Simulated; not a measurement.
**Be3Ru (P6_3/mmc): scan of one input key**

Wanted for Be3Ru (P6_3/mmc): a scan of one input key.

All numbers are computed with an electronic-structure code, driven from Python. Level of theory: DFT LDA, plane waves, PAW.

## (1) The system

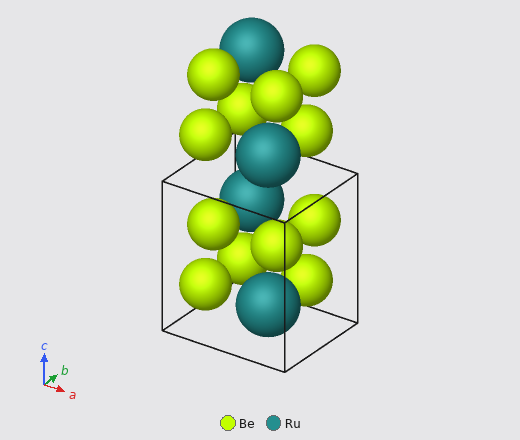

The starting structure, viewed slightly off an axis; beryllium green, ruthenium teal. 1×1×2 cells are drawn. Atoms on cell faces are repeated.

The script holds or builds the structure itself.

## (2) The script

Input file be3ru_edit.py:

```python
"""Keys set on an Input object, for Be3Ru."""

import dft as az
import pandas as pd
from pymatgen.core import Lattice, Structure
from pymatgen.io.ase import AseAtomsAdaptor

pmg_structure = Structure(
    Lattice([(4.77756419, 0.0, 0.0), (-2.3887821, 4.13749196, 0.0), (0.0, 0.0, 3.75681267)]),
    ["Be", "Be", "Be", "Be", "Be", "Be", "Ru", "Ru"],
    [
        (0.1608656, 0.32173121, 0.25),
        (0.67826879, 0.8391344, 0.25),
        (0.1608656, 0.8391344, 0.25),
        (0.8391344, 0.67826879, 0.75),
        (0.32173121, 0.1608656, 0.75),
        (0.8391344, 0.1608656, 0.75),
        (1 / 3, 2 / 3, 0.75),
        (2 / 3, 1 / 3, 0.25),
    ],
)
be3ru = az.Crystal.from_ase(AseAtomsAdaptor.get_atoms(pmg_structure))

job = (
    be3ru.calculation()
    .occupations("fermi_dirac", width=0.15)
    .functional("LDA")
    .kpoints(5, 5, 6)
    .band_table()
)
typed = job.input()
rows = []
for value in [0.0001, 1e-06, 1e-08]:
    edited = typed.set(az.key.scf.convergence.dr2_threshold, value)
    r = az.Session.from_dict(edited).plan().execute().report
    rows.append((value, r["free_energy_ev"], r["n_iterations"], len(r["eigenvalues_ev"][0]) if "eigenvalues_ev" in r else 0))
print(pd.DataFrame(rows, columns=["threshold eV", "F eV", "iterations", "bands listed"]).round(4).to_string(index=False))
```

## (3) What the engine is handed

The package turns the script's settings into the engine's input (first run):

```yaml
crystal:
  lattice:
    - [4.77756419, 0.0, 0.0]
    - [-2.3887821, 4.13749196, 0.0]
    - [0.0, 0.0, 3.75681267]
  atoms:
    - { symbol: Be, position: [0.1608656, 0.32173121, 0.25] }
    - { symbol: Be, position: [0.67826879, 0.8391344, 0.25] }
    - { symbol: Be, position: [0.16086560000000003, 0.8391344, 0.25] }
    - { symbol: Be, position: [0.8391344, 0.67826879, 0.75] }
    - { symbol: Be, position: [0.32173121, 0.1608656, 0.75] }
    - { symbol: Be, position: [0.8391344, 0.1608656, 0.75] }
    - { symbol: Ru, position: [0.3333333333333333, 0.6666666666666666, 0.75] }
    - { symbol: Ru, position: [0.6666666666666666, 0.3333333333333333, 0.25] }
kpoints:
  mp_grid:
    grid: [5, 5, 6]
hamiltonian:
  xc: lda
scf:
  occupations:
    method: fermi_dirac
    width: 0.15
  convergence:
    dr2_threshold: 0.0001
output:
  eigenvalues: true
```

## (4) Running it

Started as:

```bash
> python be3ru_edit.py
```

Output:

```text
DeckWarning: basis.ecutwfc = 420 eV, auto-derived from the records' recommended cutoffs: set by Be (normal level)
 threshold eV        F eV  iterations  bands listed
       0.0001 -12048.4287           6            30
       0.0000 -12048.4287           6            30
       0.0000 -12048.4287           7            30
```

(Warnings from the package without file and line, repeats left out.)

Run time: 6.9 s. Hardware: 1 thread of Arm Neoverse V2, shared host; peak memory 0.49 GiB.

## (5) Inputs of later runs

The engine's inputs for the other runs:

Run 2, against run 1:

```diff
@@ -25 +25 @@
-    dr2_threshold: 0.0001
+    dr2_threshold: 1.0e-06
```

Run 3, against run 1:

```diff
@@ -25 +25 @@
-    dr2_threshold: 0.0001
+    dr2_threshold: 1.0e-08
```

## (6) Run by run

From the records of these 3 runs:

```
run  scf.convergence.dr2_threshold  energy from run 3 (meV/atom)  SCF cycles  CPU time (s)
  1                         0.0001                          0.00           6           1.8
  2                          1e-06                          0.00           6           1.8
  3                          1e-08                          0.00           7           1.7
```

Energies are free energies F = E - TS of the smeared occupations. 

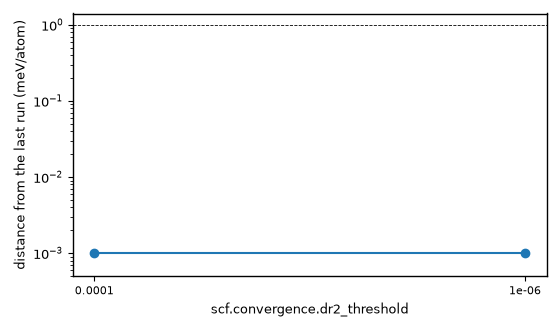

How far each run lies from the last one; the dashed line marks 1 meV/atom.

## (7) What came out

| quantity | value |
| --- | --- |
| runs compared | 3 |
| last run but one, from the last | +0.00 meV/atom |
| within 5 meV/atom of the last run from | 0.0001 |

**Reading.** From scf.convergence.dr2_threshold 0.0001 on, the energy stays within 1 meV/atom of the last run. Notes:
- For a metal this k-point mesh is coarse: on a finer one energies can move by several to tens of meV an atom and pressures by half a GPa or more, differences at one mesh by less.
- The smearing is wide enough that free energy and stress hold a thermal part of the electrons.
- The structure comes from a database of computed cells and needn't be a stable or known phase.
